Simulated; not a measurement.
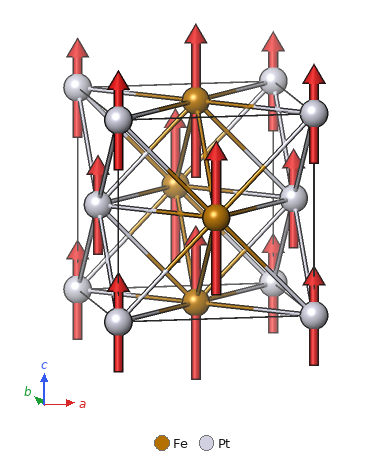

Crystal structure, ball-and-stick style, seen slightly off an axis. The frame is the simulation cell; atoms at its boundary are shown with their periodic copies. Arrows are the site magnetic moments above 0.25 μB; longer means larger, and red and blue are up and down (without spin-orbit coupling the axis itself is arbitrary).

This is the state reached for FePt. Level of theory and settings: DFT PBE, scalar-relativistic, plane waves, PAW, plane-wave cutoff 420 eV, Brillouin-zone sampling on a 10×10×10 mesh, Gaussian smearing of 0.15 eV, collinear spins.

Characterise the magnetic order.

Answer. Ferromagnetic (within this cell). Site moments: 2 Fe +3.0 μB and 2 Pt +0.4 μB. The net spin moment of the whole cell is 6.6 μB.

It goes back to a structure as deposited in the Crystallography Open Database. Earlier steps of the study, as a rule a relaxation of our own, may have changed the cell and positions, so they can lie some per cent off the listed ones. An electronic-structure calculation with the program was run on it.

The PBE single point behind this (4 atoms in its input) took 28 s of wall time on 2 threads of Arm Neoverse V2, with a peak memory of 0.72 GiB. The command was `dft run input.yaml --threads 2 --pin off --max-ram 5120MiB --backend cpu --events-out ev --progress --plain --runs-dir out`. The host was shared, so the time is rough. The program was a development build.
